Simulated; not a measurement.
# Band structure of MoSe₂

MoSe₂ (space group P6₃/mmc, No. 194); a = 3.288 Å and c = 12.900 Å. The bands below were taken from a PBE calculation with spin–orbit coupling by the program (a plane-wave cutoff of 420 eV and 9 × 9 × 2 k-points). Dots are the computed points. Zero is the top of the valence band.

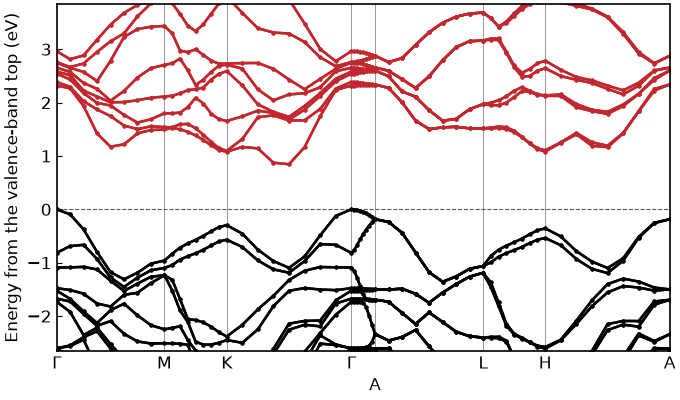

On the lines shown, the highest filled state is at Γ, the lowest empty one between K and Γ (about 50 % of the way from K). That makes an indirect gap of 0.84 eV. Vertical transitions start at 1.38 eV, at K. Gaps from PBE tend to fall short of measured ones, often by a third or more.

```
point  highest filled (eV)  lowest empty (eV)  difference (eV)
    Γ                 0.00               2.32             2.32
    M                −0.96               1.50             2.46
    K                −0.30               1.08             1.38
    A                −0.18               2.34             2.52
    L                −1.06               1.52             2.58
    H                −0.36               1.08             1.44
```

Wall times of the underlying runs (PBE, spin-orbit, MoSe2, 6 atoms, k-mesh 9×9×2, cutoff 420 eV), all on 4 threads of Arm Neoverse V2, shared host:

| run | dense mesh | wall time |
| --- | --- | --- |
| SCF | – | 20 s |
| SCF, dense-mesh levels and bands, from a saved state | 18×18×4 | 2.8 min |
